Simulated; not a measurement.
# Optical response of AlN

Aim: the dielectric function of AlN, and the optical constants that follow from it. The cell comes from an older database entry, whose edges can differ from later determinations, mostly by under a per cent.

Calculated with an electronic-structure code; DFT, PBE, plane-wave PAW, default files, scalar-relativistic, independent-particle optical response without local fields.

The database entry behind the starting cell differs from later determinations by our own check (inner coordinate u about 0.002 short), so it need not match the best structure at ambient conditions.

## 1. Starting point

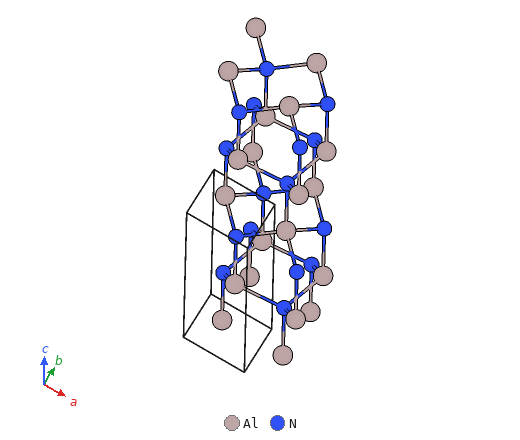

The cell as given, slightly off an axis (aluminium light grey, nitrogen blue). 2×2×2 cells are drawn. Some periodic images of atoms are drawn too.

## 2. Ground state and bands

First the ground state: is it a metal or has it a gap?

This step: DFT, PBE, plane-wave PAW, default files, scalar-relativistic, ground state.

input.yaml reads:

```yaml
crystal:
  lattice:
    - [3.113, 0.0, 0.0]
    - [-1.5565, 2.695937082, 0.0]
    - [0.0, 0.0, 4.981]
  atoms:
    - { symbol: Al, position: [0.6666666667, 0.3333333333, 0.5] }
    - { symbol: Al, position: [0.3333333333, 0.6666666667, 0.0] }
    - { symbol: "N", position: [0.6666666667, 0.3333333333, 0.88] }
    - { symbol: "N", position: [0.3333333333, 0.6666666667, 0.38] }
kpoints:
  mp_grid: { grid: [8, 8, 5] }
  band_path:
    path:
      - [[0.0, 0.0, 0.0], [0.5, 0.0, 0.0], [0.33333333, 0.33333333, 0.0], [0.0, 0.0, 0.0], [0.0, 0.0, 0.5], [0.5, 0.0, 0.5], [0.33333333, 0.33333333, 0.5], [0.0, 0.0, 0.5]]
      - [[0.5, 0.0, 0.5], [0.5, 0.0, 0.0]]
      - [[0.33333333, 0.33333333, 0.0], [0.33333333, 0.33333333, 0.5]]
    npoints: 6
scf:
  occupations: { method: fermi_dirac, width: 0.05 }
  n_extra_bands: 8
hamiltonian:
  xc: pbe
  pseudopotentials: { kind: paw }
output:
  forces: true
  stress: true
  populations: true
  write_bands: true
  write_density: true
  write_potential: true
  elf: true
  volumetric_format: npy
```

Launch:

```console
$ dft run input.yaml --threads 4 --pin off --max-ram 8192MiB --backend cpu --events-out ev --progress --plain --runs-dir out
```

Numbers of over 12 decimals in the logs are rounded to 6 here.

What it wrote:

```text
scf.n_extra_bands = 8 over 8 filled bands (N_el = 16.0): the run solves 16 bands
Engine: dft, x86_64-unknown-linux-gnu
Pseudopotentials: kind: paw
Pseudopotential: Al, paw, valence charge 3, recommended cutoff 420 eV (normal), Al.paw
Pseudopotential: N, paw, valence charge 5, recommended cutoff 420 eV (normal), N.paw
Functional definition: PBE
  parameter kappa = 0.804
  parameter beta = 0.066725
  exchange = pbe_x(kappa = kappa, mu = beta*pi^2/3)
  correlation = pbe_c(beta = beta)
Crystal: 4 atoms, lattice volume = 41.803 Å³
Basis set: ecut = 420 eV, 809 PW (Γ), exchange–correlation on 48×48×72 points (8 copies of the dense FFT grid, shifted against one another)
Bands: 16, of which v1, the nominal top of the filled ones, is band 8 counted from 1 (7 counted from 0)
Symmetry: 12 space group operations
Space group: P63mc (ITA 186), of the structure as read, at distance tolerance 3.5e-5 Å
k-points: 30 of 320 (time reversal used)
Non-local potential: Al, projectors of the file, l = 0: 2, l = 1: 2, l = 2: 1
Non-local potential: N, projectors of the file, l = 0: 2, l = 1: 2, l = 2: 1
PAW form: soft (Blöchl's): semilocal exchange-correlation on the pseudo side does not see the compensation charge
PAW one-centre angular grid: Al, 110 points (default); XC on 64 Gauss nodes
PAW one-centre angular grid: N, 110 points (default); XC on 64 Gauss nodes
Initial density: superposition of atomic densities (neutral atoms: chi_scale 0, normalization atom), corrected by the library's trained network
Initial wavefunctions: pseudopotential atomic-orbital guess
Functional: x = pbe(κ = 0.804, μ = 0.219515), c = pbe(β = 0.066725)
SCF iter   1: F=—  HF=-1848.497417 eV  |F-HF|=—  |Δ(HF+E_count)|=         —  Δρ=8.37e-4  dr2=1.49e-4  ethr=1.77e-3  ⟨swp⟩=5.4  Hψ=2747  notcnv=0  defer=8
preconditioner: auto → none  [insulator: Δε(μ)=4.209 eV  Ē_g=15.377 eV  σ=0.050 eV  W_gap=1.00  n_scr=2 (ndim 8)  ℏωp=23.0 eV  f_vac=0.000  D(μ)=0.00/eV (n_scr^D=0)  ε∞_Penn≈3.2]
SCF iter   2: F=—  HF=-1848.497691 eV  |F-HF|=—  |Δ(HF+E_count)|=   2.74e-4  Δρ=4.07e-4  dr2=2.54e-5  ethr=9.29e-7  ⟨swp⟩=2.2  Hψ=882  notcnv=0  defer=26
SCF iter   3: F=—  HF=-1848.497549 eV  |F-HF|=—  |Δ(HF+E_count)|=   1.42e-4  Δρ=5.20e-5  dr2=4.14e-7  ethr=1.59e-7  ⟨swp⟩=2.0  Hψ=614  notcnv=0  defer=26
iter 4 did not close the SCF: its close was put off for the readings that it lacked (scf_convergence_deferred on its scf_iter line)
SCF iter   4: F=-1848.497550 eV  HF=-1848.497550 eV  |F-HF|=1.06e-8  |Δ(HF+E_count)|=   1.03e-6  Δρ=9.53e-6  dr2=1.83e-8  ethr=2.59e-9  ⟨swp⟩=2.5  Hψ=654  notcnv=0  defer=26
iter 5 did not close the SCF: its close was put off for the readings that it lacked (scf_convergence_deferred on its scf_iter line)
SCF iter   5: F=-1848.497550 eV  HF=-1848.497550 eV  |F-HF|=6.03e-11  |Δ(HF+E_count)|=   1.24e-8  Δρ=1.59e-6  dr2=4.23e-10  ethr=1.14e-10  ⟨swp⟩=3.0  Hψ=686  notcnv=0  defer=26
SCF iter   6: F=-1848.497550 eV  HF=-1848.497550 eV  |F-HF|=9.09e-13  |Δ(HF+E_count)|=  8.21e-11  Δρ=2.27e-7  dr2=9.11e-12  ethr=2.64e-12  ⟨swp⟩=7.3  Hψ=2685  notcnv=0
SCF 1 converged in 6 iterations: F = -1848.497550 eV  dr2 = 9.11e-12
  greatest PAW one-centre occupation: 0.788 electrons in one spin orbital (limit 2), on the N atom at site 3 (counted from 0), in its partial waves of l = 0
NSCF: frozen V_eff on 57 k-points
SCF converged after 6 iterations
Free energy (F): -1848.497550 eV
Harris-Foulkes:  -1848.497550 eV  (|F-HF|=9.09e-13)
Internal energy: -1848.497550 eV  (E = F + TS)
E sigma→0 (E₀):  -1848.497550 eV
Fermi energy:    9.245801 eV
--- Per-component energies (eV) ---
  E_band       = 30.375827
  E_kinetic    = 318.956837
  E_local      = -448.270675  (includes V_loc(G=0)·N_el)
  E_nonlocal   = 110.841169
  E_hartree    = 155.686047
  E_xc         = -203.726754
  E_vxc        = -215.996345  (∫ρ·V_xc dr)
  E_paw        = -1190.321097  (= ΣΔE_a)
  E_vpaw       = -46.527481  (= ΣTr[D̂ρ^β])
  E_aug_tail   = 0.000194  (compensation charges beyond the density's cutoff)
  E_ewald      = -591.663270
  E_smearing   = -0.000000  (= −TS)
  E_closure    = -0.000000  (closes the sum)
  Σ components = -1848.497550   (vs F -1848.497550, Δ=0.00e0)
--- Forces (eV/Å), atoms counted from 1 ---
  atom   1  Al     0.00000000     0.00000000    -0.12919214
  atom   2  Al     0.00000000    -0.00000000    -0.12919214
  atom   3  N      0.00000000    -0.00000000     0.12917083
  atom   4  N      0.00000000     0.00000000     0.12917083
  max |Σ_I F_I| component: 4.26e-5 eV/Å
--- Stress (GPa, compression-positive) ---
        3.194733       0.000000      -0.000000
        0.000000       3.194733       0.000000
       -0.000000       0.000000       4.777088
  P = ⅓ Tr σ = 3.7222 GPa (37.222 kbar)
--- Band table (eV; the first three rows and the last of 30) ---
  k-point 0: bands = [... 4 lower, 6.2906, 6.9400, 6.9400, 7.1196, 11.3323, 13.7884, 17.7301, 18.2932, ... 4 higher]
  k-point 1: bands = [... 4 lower, 6.3494, 6.3494, 6.8744, 6.8744, 12.0017, 13.8769, 17.4953, 18.2559, ... 4 higher]
  k-point 2: bands = [... 4 lower, 6.5062, 6.5062, 6.7067, 6.7067, 13.1399, 13.8474, 17.2791, 17.9078, ... 4 higher]
  k-point 29: bands = [... 4 lower, 3.3946, 3.9905, 6.0590, 6.3091, 13.6156, 14.4321, 15.5065, 15.7888, ... 4 higher]
--- Löwdin populations: 4 sites ---
  site symbol       q [e]
     0     Al      1.9021
     1     Al      1.9021
     2      N      6.0340
     3      N      6.0340
  spilling = 0.007988 (of n_electrons = 16.000000)
```

It took 1.2 s on 4 threads of Intel Xeon Platinum 8375C at 2.90GHz (Ice Lake), shared host; peak memory 0.43 GiB.

Numbers from this step:

```
free energy                  : -1848.4975 eV
Fermi energy                 : 9.246 eV
gap by band count            : 4.213 eV
electrons                    : 16
symmetry operations          : 12
pressure                     : 3.722 GPa
gap on the k-mesh            : 4.213 eV
volume                       : 41.80 Å³
gap on the path              : 4.213 eV
least direct gap on the path : 4.213 eV
```

There is a gap, 4.21 eV on the path, so no carriers' term is needed. The cell is left with a pressure of 3.7 GPa and forces up to 0.13 eV/Å, as it stands unrelaxed at this level.

Electronic bands along the path, in eV, zero at the Fermi level; v1 is the highest filled band, c1 the lowest empty one:

| point | v4 | v3 | v2 | v1 | c1 | c2 | c3 | c4 |
| --- | --- | --- | --- | --- | --- | --- | --- | --- |
| Γ | -2.96 | -2.31 | -2.31 | -2.13 | 2.09 | 4.54 | 8.48 | 9.05 |
| M | -5.45 | -4.18 | -3.89 | -2.78 | 3.69 | 3.71 | 6.08 | 8.17 |
| K | -5.88 | -4.54 | -4.49 | -4.49 | 2.94 | 6.24 | 7.56 | 7.56 |
| Γ | -2.96 | -2.31 | -2.31 | -2.13 | 2.09 | 4.54 | 8.48 | 9.05 |
| A | -2.64 | -2.64 | -2.64 | -2.64 | 4.34 | 4.34 | 8.22 | 8.22 |
| L | -3.56 | -3.56 | -3.47 | -3.47 | 3.21 | 3.21 | 7.17 | 7.17 |
| H | -5.95 | -5.95 | -2.90 | -2.90 | 5.31 | 5.31 | 5.74 | 5.74 |
| A | -2.64 | -2.64 | -2.64 | -2.64 | 4.34 | 4.34 | 8.22 | 8.22 |
| jump to L | -3.56 | -3.56 | -3.47 | -3.47 | 3.21 | 3.21 | 7.17 | 7.17 |
| M | -5.45 | -4.18 | -3.89 | -2.78 | 3.69 | 3.71 | 6.08 | 8.17 |
| jump to K | -5.88 | -4.54 | -4.49 | -4.49 | 2.94 | 6.24 | 7.56 | 7.56 |
| H | -5.95 | -5.95 | -2.90 | -2.90 | 5.31 | 5.31 | 5.74 | 5.74 |

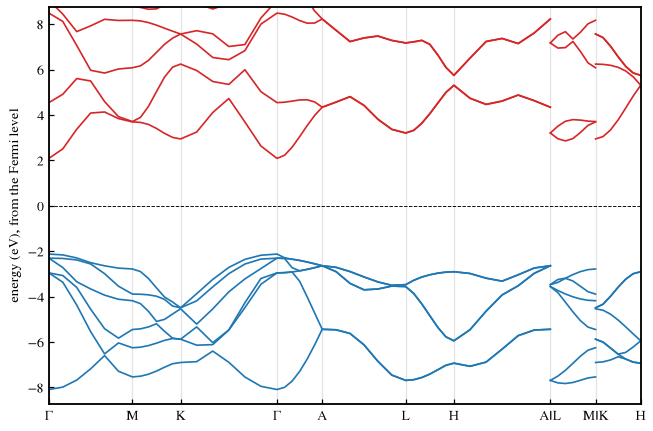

Electronic bands along the path; lines of filled and empty bands in two colours.

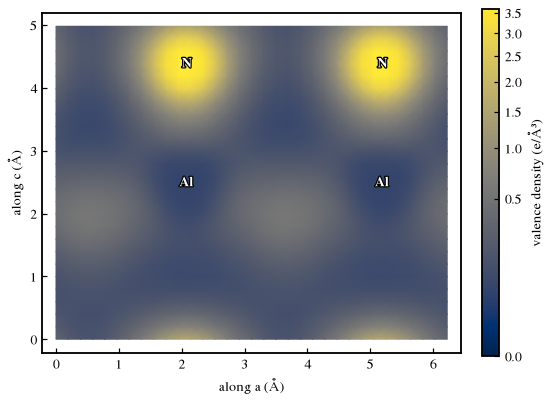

Valence density in the ac plane at fractional y = 0.333, with atoms of Al and N within 0.2 Å of it. It is the smooth field of the valence electrons, not physical close to the nuclei. The colour scale is stretched toward low values.

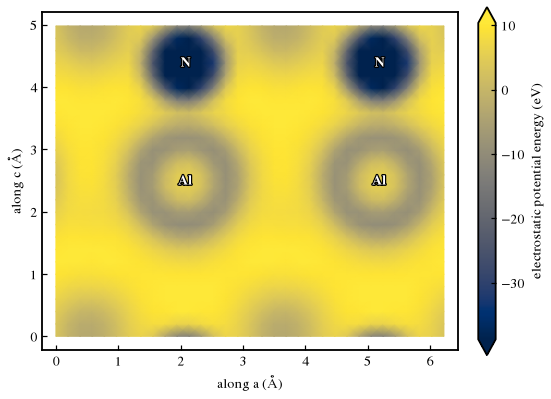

Electrostatic potential energy in the ac plane at fractional y = 0.333, with atoms of Al and N within 0.2 Å of it. With pseudopotentials it is smooth inside the atoms' cores, unlike the true potential.

## 3. Spectrum

With the density converged, the vertical transitions are summed over the zone.

This step: DFT, PBE, plane-wave PAW, default files, scalar-relativistic, independent-particle optical response without local fields.

input.yaml, the sections that differ from step 2:

```yaml
kpoints:
  mp_grid: { grid: [8, 8, 5] }
scf:
  occupations: { method: fixed }
output:
  optics:
    e_range: [0, 22]
    de: 0.05
    sigma: 0.2
    nscf_kmesh: { grid: [12, 12, 7] }
    bands: { spectra_wanted_up_to: 22 }
# crystal, hamiltonian: as in step 2
```

What it wrote:

```text
[...]
Crystal: 4 atoms, lattice volume = 41.803 Å³
Basis set: ecut = 420 eV, 809 PW (Γ)
Bands: 12, of which v1, the nominal top of the filled ones, is band 8 counted from 1 (7 counted from 0)
Symmetry: 12 space group operations
[...]
k-points: 30 of 320 (time reversal used)
[...]
SCF iter   1: F=—  HF=-1848.497351 eV  |F-HF|=—  |Δ(HF+E_count)|=         —  Δρ=8.31e-4  dr2=1.41e-4  ethr=1.77e-3  ⟨swp⟩=5.0  Hψ=1993  notcnv=0  defer=53
[...]
SCF iter   7: F=-1848.497750 eV  HF=-1848.497750 eV  |F-HF|=4.55e-13  |Δ(HF+E_count)|=  2.61e-11  Δρ=5.41e-8  dr2=7.17e-13  ethr=1.00e-12  ⟨swp⟩=3.4  Hψ=1330  notcnv=0
SCF 1 converged in 7 iterations: F = -1848.497750 eV  dr2 = 7.17e-13
[...]
NSCF: frozen V_eff on 76 k-points
[...]
output.optics: what the bands over the 33 summed would add to eps1, eps2 and the energy-loss function is held between a lower and an upper bound (8 Lanczos steps). eps1, eps2 and their loss function (loss_summed_bands) are given on every row as the summed bands alone make them. Along an axis, on a row where the two bounds hold the loss function to about 1 % of the greater of itself and 0.5 % of |1/eps|, its cell (loss_completed) is given, with the completed eps1 and eps2 that it is formed of (a cell that is left empty reads nan in the table and null in the record). The two bounds hold it so along every axis on all 441 rows up to 22.000 eV. [rest of the remark cut]
SCF converged after 7 iterations
Free energy (F): -1848.497750 eV
[...]
Internal energy: -1848.497750 eV  (E = F + TS)
E sigma→0 (E₀):  -1848.497750 eV
Fermi energy:    7.119498 eV
[...]
--- Band table (eV; the first three rows and the last of 30) ---
  k-point 0: bands = [... 4 lower, 6.2906, 6.9399, 6.9399, 7.1195, 11.3324, 13.7884, 17.7301, 18.2932]
  k-point 1: bands = [... 4 lower, 6.3493, 6.3493, 6.8744, 6.8744, 12.0017, 13.8769, 17.4953, 18.2558]
  k-point 2: bands = [... 4 lower, 6.5062, 6.5062, 6.7067, 6.7067, 13.1399, 13.8473, 17.2791, 17.9078]
  k-point 29: bands = [... 4 lower, 3.3945, 3.9905, 6.0589, 6.3090, 13.6156, 14.4321, 15.5065, 15.7888]
```

Elapsed: 15 s, on 4 threads; peak memory 0.73 GiB; 55 s of CPU time.

This step gave:

- electronic dielectric constant ε∞, mean over x, y and z (by symmetry where fewer were run): 4.652
- absorption onset, first axis (α over 10⁴ cm⁻¹, or the direct gap if that lies higher): 4.336 eV
- main peak of Im epsilon, first axis: 7.939 eV
- least direct gap on the mesh: 4.213 eV
- bands summed: 33
- spectra valid up to: 31.20 eV
- program's estimate of the k-sum error in Im epsilon: 0.06 %
- electrons in the f-sum: 12.62

The Im ε has structure finer than the step of the table below, so its rows give means over 1 eV, whole bins alone (the curve runs from 0 to 22 eV). Peaks (eV: height): E ∥ x or y 8.0: 9.49, 10.8: 6.81, 11.8: 5.77; E ∥ z 6.8: 9.90, 9.8: 7.10, 11.8: 7.19.

Im ε against photon energy; means over each step:

| photon energy (eV) | E ∥ x or y | E ∥ z |
| --- | --- | --- |
| 3 | 0 | 0 |
| 4 | 0.0455 | 0.121 |
| 5 | 0.768 | 0.880 |
| 6 | 2.31 | 3.89 |
| 7 | 6.68 | 9.34 |
| 8 | 8.51 | 5.70 |
| 9 | 5.45 | 4.38 |
| 10 | 4.43 | 6.14 |
| 11 | 5.48 | 4.56 |
| 12 | 5.50 | 5.93 |
| 13 | 4.58 | 4.10 |
| 14 | 2.95 | 2.50 |
| 15 | 1.80 | 1.94 |
| 16 | 1.20 | 1.20 |
| 17 | 0.889 | 0.884 |
| 18 | 0.480 | 0.465 |
| 19 | 0.410 | 0.421 |
| 20 | 0.324 | 0.391 |
| 21 | 0.294 | 0.365 |

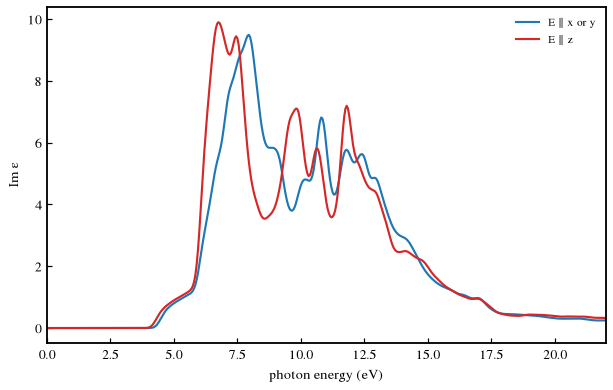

Im ε against photon energy.

Re ε against photon energy:

| photon energy (eV) | E ∥ x or y | E ∥ z |
| --- | --- | --- |
| 0 | 4.59 | 4.77 |
| 1 | 4.64 | 4.83 |
| 2 | 4.80 | 5.02 |
| 3 | 5.12 | 5.40 |
| 4 | 5.79 | 6.26 |
| 5 | 6.78 | 7.32 |
| 6 | 8.91 | 11.3 |
| 7 | 8.38 | 4.62 |
| 8 | 2.68 | 0.101 |
| 9 | 0.986 | 3.40 |
| 10 | 2.22 | 0.379 |
| 11 | -0.294 | -0.204 |
| 12 | -0.127 | -1.13 |
| 13 | -1.77 | -1.99 |
| 14 | -1.91 | -1.58 |
| 15 | -1.90 | -1.70 |
| 16 | -1.33 | -1.32 |
| 17 | -1.04 | -0.973 |
| 18 | -0.675 | -0.663 |
| 19 | -0.364 | -0.273 |
| 20 | -0.164 | -0.124 |
| 21 | 0.00848 | 0.0311 |
| 22 | 0.163 | 0.126 |

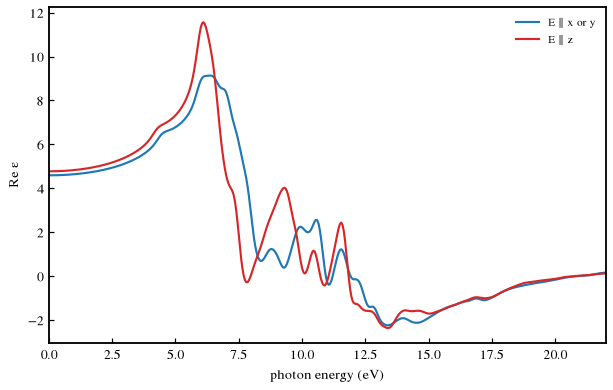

Re ε, plotted against photon energy.

The loss function −Im 1/ε at q → 0 has structure finer than the step of the table below, so its rows give means over 1 eV, whole bins alone (the curve runs from 0 to 22 eV). Peaks (eV: height): E ∥ x or y 21.4: 3.65; E ∥ z 21.5: 2.84.

Table of loss function −Im 1/ε at q → 0 by energy loss; means over each step:

| energy loss (eV) | E ∥ x or y | E ∥ z |
| --- | --- | --- |
| 3 | 0 | 0 |
| 4 | 0.00112 | 0.00263 |
| 5 | 0.0160 | 0.0156 |
| 6 | 0.0272 | 0.0273 |
| 7 | 0.0602 | 0.0817 |
| 8 | 0.106 | 0.184 |
| 9 | 0.182 | 0.153 |
| 10 | 0.191 | 0.158 |
| 11 | 0.179 | 0.214 |
| 12 | 0.179 | 0.160 |
| 13 | 0.188 | 0.195 |
| 14 | 0.230 | 0.272 |
| 15 | 0.267 | 0.299 |
| 16 | 0.379 | 0.380 |
| 17 | 0.458 | 0.494 |
| 18 | 0.706 | 0.740 |
| 19 | 1.37 | 1.64 |
| 20 | 2.51 | 2.35 |
| 21 | 3.37 | 2.71 |

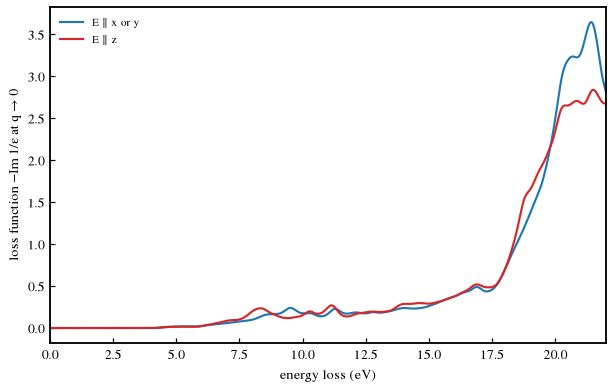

Loss function −Im 1/ε at q → 0, plotted against energy loss.

The reflectivity at normal incidence has structure finer than the step of the table below, so its rows give means over 1 eV, whole bins alone (the curve runs from 0 to 22 eV). Peaks (eV: height): E ∥ x or y 8.1: 37.0, 10.9: 34.7, 17.6: 57.7; E ∥ z 7.6: 38.4, 10.0: 33.9, 10.8: 33.1, 13.5: 47.3, 17.8: 57.1.

Table of reflectivity at normal incidence by photon energy; means over each step:

| photon energy (eV) | E ∥ x or y (%) | E ∥ z (%) |
| --- | --- | --- |
| 1 | 13.4 | 14.0 |
| 2 | 14.0 | 14.7 |
| 3 | 15.0 | 15.9 |
| 4 | 17.2 | 18.5 |
| 5 | 20.1 | 21.6 |
| 6 | 25.2 | 29.8 |
| 7 | 30.9 | 35.4 |
| 8 | 35.1 | 30.1 |
| 9 | 29.2 | 21.3 |
| 10 | 22.6 | 30.7 |
| 11 | 29.8 | 27.2 |
| 12 | 32.2 | 35.8 |
| 13 | 40.9 | 42.4 |
| 14 | 44.6 | 42.8 |
| 15 | 50.3 | 45.2 |
| 16 | 48.7 | 48.6 |
| 17 | 50.0 | 48.3 |
| 18 | 54.0 | 54.1 |
| 19 | 43.9 | 38.4 |
| 20 | 36.2 | 29.6 |
| 21 | 24.7 | 21.5 |

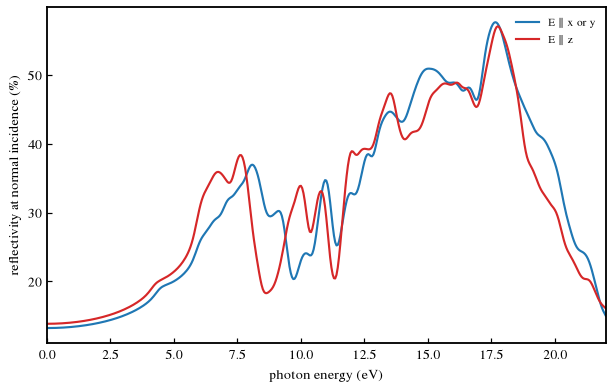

Reflectivity at normal incidence, plotted against photon energy.

Refractive index n and extinction k against photon energy:

| photon energy (eV) | n, E ∥ x or y | k, E ∥ x or y | n, E ∥ z | k, E ∥ z |
| --- | --- | --- | --- | --- |
| 0.0 | 2.14 | 0 | 2.18 | 0 |
| 2.5 | 2.22 | 0 | 2.27 | 0 |
| 5.0 | 2.61 | 0.154 | 2.71 | 0.166 |
| 7.5 | 2.88 | 1.49 | 2.39 | 1.96 |
| 10.0 | 1.92 | 1.21 | 1.86 | 1.75 |
| 12.5 | 1.51 | 1.83 | 1.32 | 1.82 |
| 15.0 | 0.581 | 1.50 | 0.673 | 1.47 |
| 17.5 | 0.295 | 1.03 | 0.317 | 1.03 |
| 20.0 | 0.311 | 0.510 | 0.375 | 0.515 |

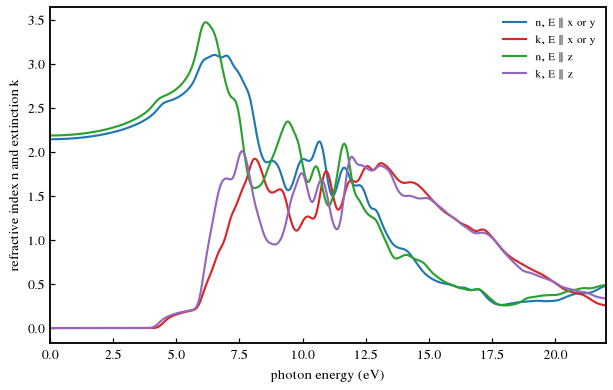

Refractive index n and extinction k, plotted against photon energy.

From ε follow the optical constants at some laser and lamp lines:

| wavelength (nm) | n xy | k xy | R (%) xy | 1/α xy | n z | k z | R (%) z | 1/α z |
| --- | --- | --- | --- | --- | --- | --- | --- | --- |
| 1550 | 2.15 | 0.000 | 13.3 | over 1 mm | 2.19 | 0.000 | 14.0 | over 1 mm |
| 800 | 2.17 | 0.000 | 13.6 | over 1 mm | 2.22 | 0.000 | 14.3 | over 1 mm |
| 633 | 2.19 | 0.000 | 13.9 | over 1 mm | 2.24 | 0.000 | 14.6 | over 1 mm |
| 532 | 2.21 | 0.000 | 14.2 | over 1 mm | 2.26 | 0.000 | 15.0 | over 1 mm |
| 365 | 2.31 | 0.000 | 15.6 | over 1 mm | 2.37 | 0.000 | 16.6 | over 1 mm |
| 308 | 2.41 | 0.000 | 17.1 | 88 µm | 2.51 | 0.005 | 18.5 | 5.1 µm |
| 248 | 2.61 | 0.154 | 20.0 | 129 nm | 2.71 | 0.165 | 21.4 | 119 nm |

Rows near the edge hang on the gap, which this functional as a rule makes too small, and phonon-assisted absorption is left out.

Through 1 µm of it, D65 light comes out colourless, dimmed by reflection (x = 0.314, y = 0.330; 75 % transmitted).

At 1064 nm the birefringence n(z) − n(x) is +0.044: the crystal is uniaxial positive at this level.

The f-sum over the summed bands holds 12.6 of the cell's 16 electrons outside the frozen cores, 4 of which lie in bands more than 12 eV below the Fermi level, whose transitions come at higher energies. Up to 22 eV the strength has a mean oscillator energy of 10.0 eV, well above the main peak, so higher transitions carry much of it.

[end of part 1 of 2]

[Logs are printed without paths, hosts, clocks, repeated set-up lines and the standing remarks that a program may print on its own settings, such as how far it seeks lower states.]

[Hosts, paths, dates, database ids (printed as entryN), source tags and the programs' standing remarks are cut or masked in the printed files.]
